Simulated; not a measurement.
## Run report: SiBr$_{3}$F, single-point calculation

- system: SiBr$_{3}$F, multiplicity 3
- method: UKS PBEsol-d3bjatm/cc-pVTZ

Some settings of this run were made unusual or wrong on purpose. The geometry comes from this level: PBE0-D4/def2-TZVP. Figures and captions count atoms from 1; the log counts them from 0 in places.

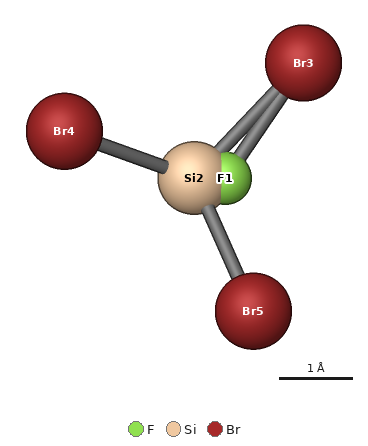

**Figure 1.** The input geometry (ball-and-stick view, seen at a tilt; atoms are numbered from 1 in the order of the input). Bond lengths as drawn: Br–F 1.92 Å, Br–Si 2.18 Å and F–Si 0.43 Å.

Input file
```yaml
crystal:
  periodic: [false, false, false]
  atoms:
    - {symbol: F, position_ang: [0.241532, 0.000045, 0.338393]}
    - {symbol: Si, position_ang: [-0.058468, -0.049955, 0.038393]}
    - {symbol: Br, position_ang: [1.748108, -1.169694, 0.540124]}
    - {symbol: Br, position_ang: [-0.522772, -0.234669, -2.087526]}
    - {symbol: Br, position_ang: [0.142532, 2.047866, 0.611074]}
basis:
  gaussian: {orbitals: cc-pVTZ, fitting: {mean_field: cc-pVTZ-jkfit}}
magnetization: {spin_polarized: true, initial_magnetization: 2}
hamiltonian: {xc: {name: PBEsol}, dispersion: d3bjatm}
scf: {lower_state_search: light}
output: {forces: true}
```

Machine: 4 threads of Arm Neoverse V2, 23 GiB of memory available, shared host.

Command:
```bash
dft run in.yaml --threads 4 --pin off --events-out ev --progress --plain --max-ram 11315MiB
```

Log
```
Functional definition: PBEsol
  name "PBEsol"
  cite "Perdew et al., Phys. Rev. Lett. 100, 136406 (2008) doi:10.1103/PhysRevLett.100.136406"
  cite "Perdew, Burke & Ernzerhof, Phys. Rev. Lett. 77, 3865 (1996) doi:10.1103/PhysRevLett.77.3865"
  parent pbesol
  exchange = pbesol_x
  correlation = pbesol_c
821 factors; integrals over basis functions are off by at most 7.0e-1 eV
mean field evaluation 1: about -219997.5422 eV, gradient 8.3e1 eV
mean field evaluation 2: about -219992.8840 eV, gradient 7.2e1 eV
mean field evaluation 4: about -220006.5074 eV, gradient 7.7e0 eV
mean field evaluation 8: about -220006.8154 eV, gradient 5.4e-1 eV
mean field evaluation 16: about -220006.8237 eV, gradient 9.8e-4 eV
mean field evaluation 32: about -220001.8495 eV, gradient 1.7e1 eV
mean field -220006.82372558 eV, -8085.1016459338 hartree, gradient 1.3e-5 eV, S^2 2.004199; 6 other end points of the search recorded, 0 dependent functions left out
the calculation of the forces begins
reference -220006.82376108 eV, -8085.1016472384 hartree; 65, 63 occupied and 128, 130 virtual orbitals, 821 factors
Total energy: -220006.92907695 eV, -8085.1055175253 hartree
Atom 0 at     0.241532     0.000045     0.338393 Å, force  2337.315005   389.665160  2347.255469 eV/Å
Atom 1 at    -0.058468    -0.049955     0.038393 Å, force -2343.458221  -387.064986 -2347.616978 eV/Å
Atom 2 at     1.748108    -1.169694     0.540124 Å, force     8.947910    -7.522103     1.733170 eV/Å
Atom 3 at    -0.522772    -0.234669    -2.087526 Å, force    -1.490437    -0.097772    -1.604988 eV/Å
Atom 4 at     0.142532     2.047866     0.611074 Å, force    -1.314257     5.019701     0.233328 eV/Å
Dipole moment:    -0.070046     0.177170     0.194309 e Å
```

Outcome

```csv
quantity,value
outcome,converged
total energy,−220006.9291 eV
mean-field energy,−220006.8238 eV
dispersion energy,−0.1053 eV
⟨S²⟩,2.004
SCF solution under orbital rotations,stable
largest force (length of the vector),3339.599 eV/Å
dipole moment,1.31 D
wall time,12 s (CPU time 43 s)
peak memory,0.49 GiB
```

What went wrong

This input holds a deliberate fault: two atoms are placed far too close. The program still converged, but the numbers can't be taken as results for the intended system.
